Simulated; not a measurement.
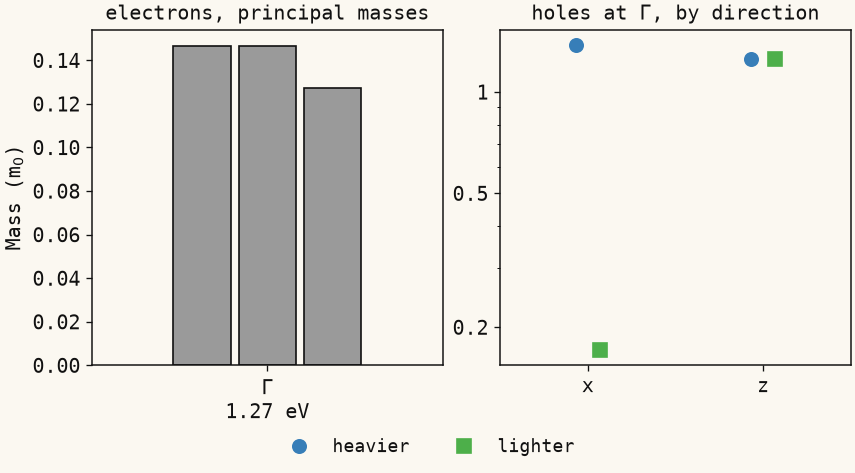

Effective masses at the band extrema of wurtzite CuI, space group P6_3mc (No. 186), 4 atoms in the cell, in a cell relaxed beforehand (a = 4.130 Å, c = 6.814 Å (hexagonal axes)), in units of the free-electron mass, from finite differences of the levels. Left, the three principal masses of each conduction valley, with its energy above the valence top; right, the masses of the bands that meet at the valence top.

LDA, all-electron LAPW, no spin polarisation, no spin-orbit coupling, 6×6×4 k mesh.

Q: What are the masses of the lowest valley?

A: It lies at Γ, 1.27 eV above the valence top, with one mass of 0.128 and two of 0.147. Its 1 equivalent valley gives a density-of-states mass N^(2/3) (m1 m2 m3)^(1/3) = 0.14.

Q: How do the hole masses depend on direction?

A: Along x (in the plane) 1.38 and 0.171; along z (along c) 1.25 and 1.25.

Not shown: a further valence band at Γ, 0.105 eV under the top.

Spin-orbit coupling is left out, which matters for I. LDA, GGA and most meta-GGA functionals understate gaps. The usual form of CuI is zincblende. Without spin-orbit coupling the bands that meet at the top aren't the heavy and light holes of experiment. An understated gap makes light masses too light.

Cost: the run behind this (4 atoms in its input) needed 61 s of wall time on one thread of Arm Neoverse V2, with a peak memory of 0.44 GiB. Launch command: `dft run input.yaml --threads 1 --pin off --max-ram 3072MiB --backend cpu --events-out ev --progress --plain --runs-dir out`. The host was shared with other jobs. The program was a development build.
